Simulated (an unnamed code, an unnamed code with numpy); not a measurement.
# AlP: band edges against volume, part 3 of 3

How does the volume move the gap of AlP? The cell was relaxed beforehand at this level; its volume lies 2.1 % under that of the starting entry.

unnamed code; DFT LDA, scalar-relativistic, plane waves, PAW.

So far, gap (eV): step 5 (effective masses, V/V0 1.06) 1.83; step 8 (V/V0 1.03) 1.81; step 11 (V/V0 0.97) 1.76.

## 13. Bands over the whole zone, band mesh 18×18×8, V/V0 0.94

Contents of input.yaml:

```yaml
crystal:
  lattice:
    - [3.7552751043, -2.806e-07, 0.0]
    - [-1.8776373091, 3.2521637788, 0.0]
    - [0.0, 0.0, 6.17396901]
  atoms:
    - { symbol: Al, position: [0.3333333333, 0.6666666667, 0.0003162739] }
    - { symbol: Al, position: [0.6666666667, 0.3333333333, 0.5003162739] }
    - { symbol: P, position: [0.3333333333, 0.6666666667, 0.3746837261] }
    - { symbol: P, position: [0.6666666667, 0.3333333333, 0.8746837261] }
kpoints:
  mp_grid: { grid: [9, 9, 4] }
  band_path:
    path:
      - [[0.0, 0.0, 0.0], [0.5, 0.0, 0.0], [0.33333333, 0.33333333, 0.0], [0.0, 0.0, 0.0], [0.0, 0.0, 0.5], [0.5, 0.0, 0.5], [0.33333333, 0.33333333, 0.5], [0.0, 0.0, 0.5]]
      - [[0.5, 0.0, 0.5], [0.5, 0.0, 0.0]]
      - [[0.33333333, 0.33333333, 0.5], [0.33333333, 0.33333333, 0.0]]
    npoints: 8
hamiltonian:
  xc: lda
scf:
  occupations: { method: gaussian, width: 0.01 }
  n_extra_bands: 10
output:
  eigenvalues: true
  boltztrap: { nscf_kmesh: [18, 18, 8] }
checkpoint:
  read: start.run
  write: ck
  compress: false
  write_wavefunctions: false
  write_every: 100000
```

The run is started by

```bash
$ dft run input.yaml --threads 4 --pin off --max-ram 8192MiB --backend cpu --events-out ev --progress --plain --runs-dir out
```

Numbers of over 12 decimals in the logs are rounded to 6 here.

Log:

```text
[...]
Crystal: 4 atoms, lattice volume = 75.401 Å³
Basis set: ecut = 420 eV, 1497 PW (Γ)
Bands: 18, of which v1, the nominal top of the filled ones, is band 8 counted from 1 (7 counted from 0)
Symmetry: 12 space group operations
[...]
k-points: 36 of 324 (time reversal used)
[...]
--- Band table (eV; the first three rows and the last of 36) ---
  k-point 0: bands = [... 4 lower, 4.7469, 5.5971, 5.7458, 5.7458, 8.2905, 9.4836, 9.9704, 9.9704, ... 6 higher]
  k-point 1: bands = [... 4 lower, 4.8702, 4.8702, 5.5713, 5.5713, 8.5131, 9.9641, 10.0671, 10.0671, ... 6 higher]
  k-point 2: bands = [... 4 lower, 5.1956, 5.1956, 5.1956, 5.1956, 9.1412, 9.1412, 10.4783, 10.4783, ... 6 higher]
  k-point 35: bands = [... 4 lower, 1.9017, 1.9017, 4.4043, 4.4043, 8.8108, 8.8108, 10.3057, 10.3057, ... 6 higher]
[key lines of the parts left out:]
SCF converged after 6 iterations
Free energy (F): -2479.980957 eV
Fermi energy:    6.628621 eV
```

Run time: 12 s. Hardware: 4 threads of Arm Neoverse N1, shared host; peak memory 0.37 GiB.

Electronic bands along the path, in eV, zero at the Fermi level of the run; v1 is the highest filled band, c1 the lowest empty one:

```csv
point,v4,v3,v2,v1,c1,c2,c3,c4
Γ,-1.88,-1.03,-0.88,-0.88,1.66,2.85,3.34,3.34
M,-4.74,-3.26,-3.19,-1.80,0.84,2.38,3.16,3.76
K,-5.44,-3.76,-3.76,-3.60,0.97,5.24,5.45,5.45
Γ,-1.88,-1.03,-0.88,-0.88,1.66,2.85,3.34,3.34
A,-1.43,-1.43,-1.43,-1.43,2.51,2.51,3.85,3.85
L,-2.69,-2.69,-2.66,-2.66,1.30,1.30,2.26,2.26
H,-4.73,-4.73,-2.22,-2.22,2.18,2.18,3.68,3.68
A,-1.43,-1.43,-1.43,-1.43,2.51,2.51,3.85,3.85
jump to L,-2.69,-2.69,-2.66,-2.66,1.30,1.30,2.26,2.26
M,-4.74,-3.26,-3.19,-1.80,0.84,2.38,3.16,3.76
jump to H,-4.73,-4.73,-2.22,-2.22,2.18,2.18,3.68,3.68
K,-5.44,-3.76,-3.76,-3.60,0.97,5.24,5.45,5.45
```

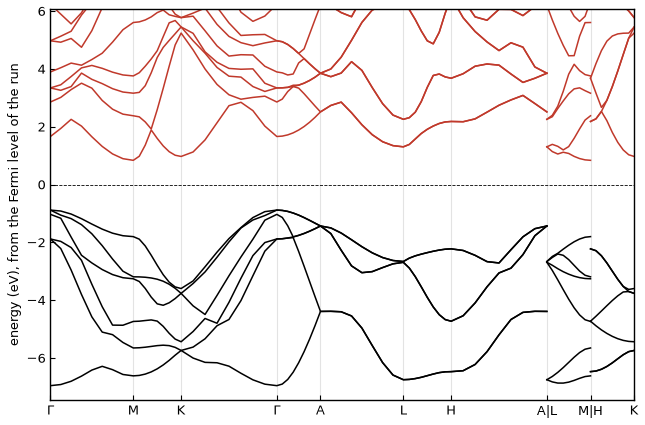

Electronic bands along the path; lines of filled and empty bands in two colours.

On this path the gap is indirect, 1.72 eV, with the valence top at Γ and the conduction bottom at M. The least direct gap is 2.54 eV.

## 14. Curvature at the band edges, V/V0 0.94

input.yaml, the sections that differ from step 13:

```yaml
kpoints:
  mp_grid: { grid: [9, 9, 4] }
output:
  eigenvalues: true
  eigenstates:
    kpoints:
      - [0.0, -0.5, 0.0]
      - [0.004781365, -0.502390682, 0.0]
      - [0.0, -0.495859216, 0.0]
      - [0.0, -0.5, 0.007860941]
      - [0.003380935, -0.498762491, 0.0]
      - [0.003380936, -0.504618444, 0.0]
      - [0.003380935, -0.501690468, 0.005558525]
      - [0.003380935, -0.501690468, -0.005558525]
      [... 204 more points cut here ...]
# crystal, hamiltonian, scf, checkpoint: as in step 13
```

Log:

```text
[...]
Crystal: 4 atoms, lattice volume = 75.401 Å³
Basis set: ecut = 420 eV, 1497 PW (Γ)
Bands: 18, of which v1, the nominal top of the filled ones, is band 8 counted from 1 (7 counted from 0)
Symmetry: 12 space group operations
[...]
k-points: 36 of 324 (time reversal used)
[...]
--- Band table (eV; the first three rows and the last of 36) ---
  k-point 0: bands = [... 4 lower, 4.7469, 5.5971, 5.7458, 5.7458, 8.2905, 9.4836, 9.9704, 9.9704, ... 6 higher]
  k-point 1: bands = [... 4 lower, 4.8702, 4.8702, 5.5713, 5.5713, 8.5131, 9.9641, 10.0671, 10.0671, ... 6 higher]
  k-point 2: bands = [... 4 lower, 5.1956, 5.1956, 5.1956, 5.1956, 9.1412, 9.1412, 10.4783, 10.4783, ... 6 higher]
  k-point 35: bands = [... 4 lower, 1.9017, 1.9017, 4.4043, 4.4043, 8.8108, 8.8108, 10.3057, 10.3057, ... 6 higher]
[key lines of the parts left out:]
SCF converged after 6 iterations
Free energy (F): -2479.980957 eV
Fermi energy:    6.628621 eV
```

The job ended after 12 s (4 threads; peak memory 0.38 GiB).

Principal masses from central differences at 0.008 and 0.03 1/Å; none where several bands meet, where no mass tensor could be fitted or where the gap at the point is too small for a parabola. Band extrema:

```csv
band,point,k1,k2,k3,valleys in the zone,degeneracy,E - E_VBM (eV),direct gap there (eV),m1 (m_e),m2 (m_e),m3 (m_e),DOS mass of one valley (m_e),conductivity mass (m_e),non-parabolicity (1/eV)
conduction,M,0,-0.5,0,3,1,1.721,2.639,0.128,0.976,1,0.5,0.306,-
conduction,K,0.3333,0.3333,0,2,1,1.855,4.568,0.268,0.453,0.453,0.38,0.368,-
conduction,"(0,0.45,0.35)",0,0.4482,0.354,12,1,1.932,3.356,0.216,0.261,1.9,0.475,0.334,-
valence,Γ,0,0,0,1,2,0,2.545,-,-,-,-,-,-
```

At V/V0 = 0.94 the gap is 1.72 eV, from Γ to M, against 1.76 eV (Γ to M) at 0.97.

## 15. Another volume, V/V0 0.9

The next volume of the series.

The cell differs from the one that the last finished run ended in (a 3.755 → 3.702 Å, b 3.755 → 3.702 Å, c 6.174 → 6.081 Å).

Contents of input.yaml:

```yaml
crystal:
  lattice:
    - [3.7024090482, -2.766e-07, 0.0]
    - [-1.8512042845, 3.2063804292, 0.0]
    - [0.0, 0.0, 6.0812634756]
  atoms:
    - { symbol: Al, position: [0.3333333333, 0.6666666667, 0.0001397082] }
    - { symbol: Al, position: [0.6666666667, 0.3333333333, 0.5001397082] }
    - { symbol: P, position: [0.3333333333, 0.6666666667, 0.3748602918] }
    - { symbol: P, position: [0.6666666667, 0.3333333333, 0.8748602918] }
kpoints:
  mp_grid: { grid: [9, 9, 4] }
hamiltonian:
  xc: lda
scf:
  occupations: { method: gaussian, width: 0.02 }
output:
  forces: true
  stress: true
  eigenvalues: true
relax:
  adjacent_minimum: "off"
  f_tol: 0.001
  max_steps: 60
  cell: { stress_tol: 0.02, fix: [volume] }
```

Log:

```text
[...]
Crystal: 4 atoms, lattice volume = 72.193 Å³
Basis set: ecut = 420 eV, 1389 PW (Γ)
Bands: 12, of which v1, the nominal top of the filled ones, is band 8 counted from 1 (7 counted from 0)
Symmetry: 12 space group operations
[...]
k-points: 36 of 324 (time reversal used)
[...]
cell:  # Å, volume = 72.1927 Å³
    - [3.700069, -2.7645827573442274e-7, 2.9905164169060606e-19]
    - [-1.850034, 3.204354, -1.3076389929527434e-19]
    - [4.911968969693555e-19, 0, 6.088958]
  atoms:
    - { symbol: Al, position: [0.333333, 0.666667, 0.000475379] }
    - { symbol: Al, position: [0.666667, 0.333333, 0.500475] }
    - { symbol: P, position: [0.333333, 0.666667, 0.374525] }
    - { symbol: P, position: [0.666667, 0.333333, 0.874525] }
[key lines of the parts left out:]
SCF converged after 3 iterations
Free energy (F): -2479.801855 eV
Fermi energy:    7.072430 eV
P = ⅓ Tr σ = 11.7517 GPa (117.517 kbar)
```

Elapsed: 7.4 s, on 4 threads; peak memory 0.38 GiB.

## 16. Bands over the whole zone, band mesh 18×18×8, V/V0 0.9

Contents of input.yaml:

```yaml
crystal:
  lattice:
    - [3.7000689051, -2.765e-07, 0.0]
    - [-1.8500342131, 3.2043538058, 0.0]
    - [0.0, 0.0, 6.0889582117]
  atoms:
    - { symbol: Al, position: [0.3333333333, 0.6666666667, 0.0004753795] }
    - { symbol: Al, position: [0.6666666667, 0.3333333333, 0.5004753795] }
    - { symbol: P, position: [0.3333333333, 0.6666666667, 0.3745246205] }
    - { symbol: P, position: [0.6666666667, 0.3333333333, 0.8745246205] }
kpoints:
  mp_grid: { grid: [9, 9, 4] }
  band_path:
    path:
      - [[0.0, 0.0, 0.0], [0.5, 0.0, 0.0], [0.33333333, 0.33333333, 0.0], [0.0, 0.0, 0.0], [0.0, 0.0, 0.5], [0.5, 0.0, 0.5], [0.33333333, 0.33333333, 0.5], [0.0, 0.0, 0.5]]
      - [[0.5, 0.0, 0.5], [0.5, 0.0, 0.0]]
      - [[0.33333333, 0.33333333, 0.5], [0.33333333, 0.33333333, 0.0]]
    npoints: 8
hamiltonian:
  xc: lda
scf:
  occupations: { method: gaussian, width: 0.01 }
  n_extra_bands: 10
output:
  eigenvalues: true
  boltztrap: { nscf_kmesh: [18, 18, 8] }
checkpoint:
  read: start.run
  write: ck
  compress: false
  write_wavefunctions: false
  write_every: 100000
```

Log:

```text
[...]
Crystal: 4 atoms, lattice volume = 72.193 Å³
Basis set: ecut = 420 eV, 1389 PW (Γ)
Bands: 18, of which v1, the nominal top of the filled ones, is band 8 counted from 1 (7 counted from 0)
Symmetry: 12 space group operations
[...]
k-points: 36 of 324 (time reversal used)
[...]
--- Band table (eV; the first three rows and the last of 36) ---
  k-point 0: bands = [... 4 lower, 5.1805, 6.0453, 6.2155, 6.2155, 8.9072, 10.2736, 10.4748, 10.4748, ... 6 higher]
  k-point 1: bands = [... 4 lower, 5.3081, 5.3081, 6.0346, 6.0346, 9.1318, 10.5629, 10.5629, 10.6089, ... 6 higher]
  k-point 2: bands = [... 4 lower, 5.6452, 5.6452, 5.6452, 5.6452, 9.7647, 9.7647, 10.9753, 10.9753, ... 6 higher]
  k-point 35: bands = [... 4 lower, 2.1710, 2.1710, 4.8167, 4.8167, 9.3121, 9.3121, 10.7517, 10.7517, ... 6 higher]
[key lines of the parts left out:]
SCF converged after 6 iterations
Free energy (F): -2479.801855 eV
Fermi energy:    7.072526 eV
```

Run time: 12 s. Hardware: 4 threads; peak memory 0.36 GiB.

## 17. Effective masses, V/V0 0.9

input.yaml, the sections that differ from step 16:

```yaml
kpoints:
  mp_grid: { grid: [9, 9, 4] }
output:
  eigenvalues: true
  eigenstates:
    kpoints:
      - [0.0, -0.5, 0.0]
      - [0.004711074, -0.502355537, 0.0]
      - [0.0, -0.49592009, 0.0]
      - [0.0, -0.5, 0.007752702]
      - [0.003331232, -0.498780684, 0.0]
      - [0.003331233, -0.504550548, 0.0]
      - [0.003331232, -0.501665616, 0.005481988]
      - [0.003331232, -0.501665616, -0.005481988]
      [... 151 more points cut here ...]
# crystal, hamiltonian, scf, checkpoint: as in step 16
```

Log:

```text
[...]
Crystal: 4 atoms, lattice volume = 72.193 Å³
Basis set: ecut = 420 eV, 1389 PW (Γ)
Bands: 18, of which v1, the nominal top of the filled ones, is band 8 counted from 1 (7 counted from 0)
Symmetry: 12 space group operations
[...]
k-points: 36 of 324 (time reversal used)
[...]
--- Band table (eV; the first three rows and the last of 36) ---
  k-point 0: bands = [... 4 lower, 5.1805, 6.0453, 6.2155, 6.2155, 8.9072, 10.2736, 10.4748, 10.4748, ... 6 higher]
  k-point 1: bands = [... 4 lower, 5.3081, 5.3081, 6.0346, 6.0346, 9.1318, 10.5629, 10.5629, 10.6089, ... 6 higher]
  k-point 2: bands = [... 4 lower, 5.6452, 5.6452, 5.6452, 5.6452, 9.7647, 9.7647, 10.9753, 10.9753, ... 6 higher]
  k-point 35: bands = [... 4 lower, 2.1710, 2.1710, 4.8167, 4.8167, 9.3121, 9.3121, 10.7517, 10.7517, ... 6 higher]
[key lines of the parts left out:]
SCF converged after 6 iterations
Free energy (F): -2479.801855 eV
Fermi energy:    7.072526 eV
```

It took 9.8 s on 4 threads; peak memory 0.36 GiB; 37 s of CPU time.

At V/V0 = 0.9 the gap is 1.67 eV, from Γ to M, against 1.72 eV (Γ to M) at 0.94.

## 18. Another volume, V/V0 0.85

The next volume of the series.

The cell differs from the one that the last finished run ended in (a 3.700 → 3.633 Å, b 3.700 → 3.633 Å, c 6.089 → 5.966 Å).

Contents of input.yaml:

```yaml
crystal:
  lattice:
    - [3.632535529, -2.714e-07, 0.0]
    - [-1.8162675294, 3.1458681839, 0.0]
    - [0.0, 0.0, 5.9664951519]
  atoms:
    - { symbol: Al, position: [0.3333333333, 0.6666666667, 0.0001397082] }
    - { symbol: Al, position: [0.6666666667, 0.3333333333, 0.5001397082] }
    - { symbol: P, position: [0.3333333333, 0.6666666667, 0.3748602918] }
    - { symbol: P, position: [0.6666666667, 0.3333333333, 0.8748602918] }
kpoints:
  mp_grid: { grid: [9, 9, 4] }
hamiltonian:
  xc: lda
scf:
  occupations: { method: gaussian, width: 0.02 }
output:
  forces: true
  stress: true
  eigenvalues: true
relax:
  adjacent_minimum: "off"
  f_tol: 0.001
  max_steps: 60
  cell: { stress_tol: 0.02, fix: [volume] }
```

Log:

```text
[...]
Crystal: 4 atoms, lattice volume = 68.182 Å³
Basis set: ecut = 420 eV, 1315 PW (Γ)
Bands: 12, of which v1, the nominal top of the filled ones, is band 8 counted from 1 (7 counted from 0)
Symmetry: 12 space group operations
[...]
k-points: 36 of 324 (time reversal used)
[...]
cell:  # Å, volume = 68.1820 Å³
    - [3.628071, -2.711014470317032e-7, -4.261224852688791e-19]
    - [-1.814035, 3.142002, 1.2703613404173208e-19]
    - [-6.999127101405883e-19, -1.631563120138887e-19, 5.981188]
  atoms:
    - { symbol: Al, position: [0.333333, 0.666667, 0.000746393] }
    - { symbol: Al, position: [0.666667, 0.333333, 0.500746] }
    - { symbol: P, position: [0.333333, 0.666667, 0.374254] }
    - { symbol: P, position: [0.666667, 0.333333, 0.874254] }
[key lines of the parts left out:]
SCF converged after 3 iterations
Free energy (F): -2479.405063 eV
Fermi energy:    7.622713 eV
P = ⅓ Tr σ = 20.3193 GPa (203.193 kbar)
```

The job ended after 7.8 s (4 threads; peak memory 0.37 GiB; 29 s of CPU time).

## 19. Bands over the whole zone, band mesh 18×18×8, V/V0 0.85

Contents of input.yaml:

```yaml
crystal:
  lattice:
    - [3.6280710401, -2.711e-07, 0.0]
    - [-1.8140352853, 3.142001823, 0.0]
    - [0.0, 0.0, 5.981188216]
  atoms:
    - { symbol: Al, position: [0.3333333333, 0.6666666667, 0.0007463934] }
    - { symbol: Al, position: [0.6666666667, 0.3333333333, 0.5007463934] }
    - { symbol: P, position: [0.3333333333, 0.6666666667, 0.3742536066] }
    - { symbol: P, position: [0.6666666667, 0.3333333333, 0.8742536066] }
kpoints:
  mp_grid: { grid: [9, 9, 4] }
  band_path:
    path:
      - [[0.0, 0.0, 0.0], [0.5, 0.0, 0.0], [0.33333333, 0.33333333, 0.0], [0.0, 0.0, 0.0], [0.0, 0.0, 0.5], [0.5, 0.0, 0.5], [0.33333333, 0.33333333, 0.5], [0.0, 0.0, 0.5]]
      - [[0.5, 0.0, 0.5], [0.5, 0.0, 0.0]]
      - [[0.33333333, 0.33333333, 0.5], [0.33333333, 0.33333333, 0.0]]
    npoints: 8
hamiltonian:
  xc: lda
scf:
  occupations: { method: gaussian, width: 0.01 }
  n_extra_bands: 10
output:
  eigenvalues: true
  boltztrap: { nscf_kmesh: [18, 18, 8] }
checkpoint:
  read: start.run
  write: ck
  compress: false
  write_wavefunctions: false
  write_every: 100000
```

Log:

```text
[...]
Crystal: 4 atoms, lattice volume = 68.182 Å³
Basis set: ecut = 420 eV, 1315 PW (Γ)
Bands: 18, of which v1, the nominal top of the filled ones, is band 8 counted from 1 (7 counted from 0)
Symmetry: 12 space group operations
[...]
k-points: 36 of 324 (time reversal used)
[...]
--- Band table (eV; the first three rows and the last of 36) ---
  k-point 0: bands = [... 4 lower, 5.7839, 6.6579, 6.8650, 6.8650, 9.7515, 11.1669, 11.1669, 11.2454, ... 6 higher]
  k-point 1: bands = [... 4 lower, 5.9170, 5.9170, 6.6762, 6.6762, 9.9772, 11.2418, 11.2418, 11.4250, ... 6 higher]
  k-point 2: bands = [... 4 lower, 6.2692, 6.2692, 6.2692, 6.2692, 10.6083, 10.6083, 11.6545, 11.6545, ... 6 higher]
  k-point 35: bands = [... 4 lower, 2.5421, 2.5421, 5.3841, 5.3841, 9.9885, 9.9885, 11.3550, 11.3550, ... 6 higher]
[key lines of the parts left out:]
SCF converged after 6 iterations
Free energy (F): -2479.405063 eV
Fermi energy:    7.622713 eV
```

The job ended after 10 s (4 threads; peak memory 0.35 GiB; 40 s of CPU time).

## 20. Effective masses, V/V0 0.85

input.yaml, the sections that differ from step 19:

```yaml
kpoints:
  mp_grid: { grid: [9, 9, 4] }
output:
  eigenvalues: true
  eigenstates:
    kpoints:
      - [0.333333333, 0.333333333, 0.0]
      - [0.337952737, 0.331023632, 0.0]
      - [0.333333333, 0.337333854, 0.0]
      - [0.333333333, 0.333333333, 0.007615485]
      - [0.336599745, 0.334528923, 0.0]
      - [0.336599745, 0.328871332, 0.0]
      - [0.336599745, 0.331700128, 0.005384961]
      - [0.336599745, 0.331700128, -0.005384961]
      [... 151 more points cut here ...]
# crystal, hamiltonian, scf, checkpoint: as in step 19
```

Log:

```text
[...]
Crystal: 4 atoms, lattice volume = 68.182 Å³
Basis set: ecut = 420 eV, 1315 PW (Γ)
Bands: 18, of which v1, the nominal top of the filled ones, is band 8 counted from 1 (7 counted from 0)
Symmetry: 12 space group operations
[...]
k-points: 36 of 324 (time reversal used)
[...]
--- Band table (eV; the first three rows and the last of 36) ---
  k-point 0: bands = [... 4 lower, 5.7839, 6.6579, 6.8650, 6.8650, 9.7515, 11.1669, 11.1669, 11.2454, ... 6 higher]
  k-point 1: bands = [... 4 lower, 5.9170, 5.9170, 6.6762, 6.6762, 9.9772, 11.2418, 11.2418, 11.4250, ... 6 higher]
  k-point 2: bands = [... 4 lower, 6.2692, 6.2692, 6.2692, 6.2692, 10.6083, 10.6083, 11.6545, 11.6545, ... 6 higher]
  k-point 35: bands = [... 4 lower, 2.5421, 2.5421, 5.3841, 5.3841, 9.9885, 9.9885, 11.3550, 11.3550, ... 6 higher]
[key lines of the parts left out:]
SCF converged after 6 iterations
Free energy (F): -2479.405063 eV
Fermi energy:    7.622713 eV
```

Wall time 8.4 s (4 threads); peak memory 0.36 GiB; 32 s of CPU time.

Principal masses from central differences at 0.008 and 0.03 1/Å; none where several bands meet, where no mass tensor could be fitted or where the gap at the point is too small for a parabola. Band extrema:

```csv
band,point,k1,k2,k3,valleys in the zone,degeneracy,E - E_VBM (eV),direct gap there (eV),m1 (m_e),m2 (m_e),m3 (m_e),DOS mass of one valley (m_e),conductivity mass (m_e),non-parabolicity (1/eV)
conduction,K,0.3333,0.3333,0,2,1,1.515,4.574,0.255,0.427,0.427,0.36,0.349,-
conduction,M,0,-0.5,0,3,1,1.585,2.583,0.123,0.931,0.987,0.484,0.294,-
valence,Γ,0,0,0,1,2,0,2.886,-,-,-,-,-,-
```

At V/V0 = 0.85 the gap is 1.52 eV, from Γ to K, against 1.67 eV (Γ to M) at 0.9.

## 21. The series

This step: DFT LDA, scalar-relativistic, plane waves, PAW (unnamed code with numpy post-processing).

Series, by row:

```csv
V/V0,pressure (GPa),gap (eV),VBM,CBM,electron conductivity mass (m_e),hole conductivity mass (m_e)
1.06,-4.65,1.833,Γ,M,0.322,1.06
1.03,-2.5,1.812,Γ,M,0.318,1.05
0.97,2.92,1.756,Γ,M,0.311,1.04
0.94,6.32,1.721,Γ,M,0.306,1
0.9,11.75,1.667,Γ,M,0.301,0.995
0.85,20.32,1.515,Γ,K,0.349,0.99
```

Table of gap by pressure:

```csv
pressure (GPa),gap (eV)
-4.65,1.83
-2.50,1.81
2.92,1.76
6.32,1.72
11.75,1.67
20.32,1.52
```

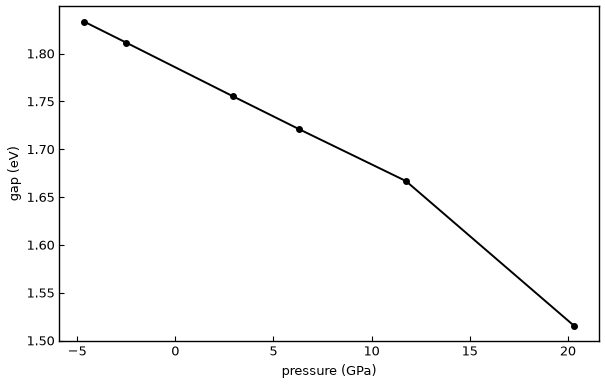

Gap against pressure.

## 22. Results

| Quantity | Value |
| --- | --- |
| V/V0, first and last | 1.06 and 0.85 |
| pressure (GPa), first and last | -4.65 and 20.32 |
| gap (eV), first and last | 1.833 and 1.515 |
| CBM, first and last | M and K |
| electron conductivity mass (m_e), first and last | 0.322 and 0.349 |
| hole conductivity mass (m_e), first and last | 1.06 and 0.99 |

**Reading.** A parabola through the 4 points from -4.7 to 6.3 GPa with the conduction minimum at M gives a gap of 1.79 eV and a slope of -10 meV/GPa at zero pressure. The conduction-band minimum moves to another point within the series. The gap narrows with pressure over the whole range. A real crystal may change phase within this range. Semilocal functionals usually give gaps that are too small, and light masses that are too light along with them.

[Launcher and loader lines and one remark on files are left out of these logs.]

[Logs are printed without paths, hosts, clocks, repeated set-up lines and the standing remarks that a program may print on its own settings, such as how far it seeks lower states.]

[Hosts, paths, dates, database ids (printed as entryN), source tags and the programs' standing remarks are cut or masked in the printed files.]
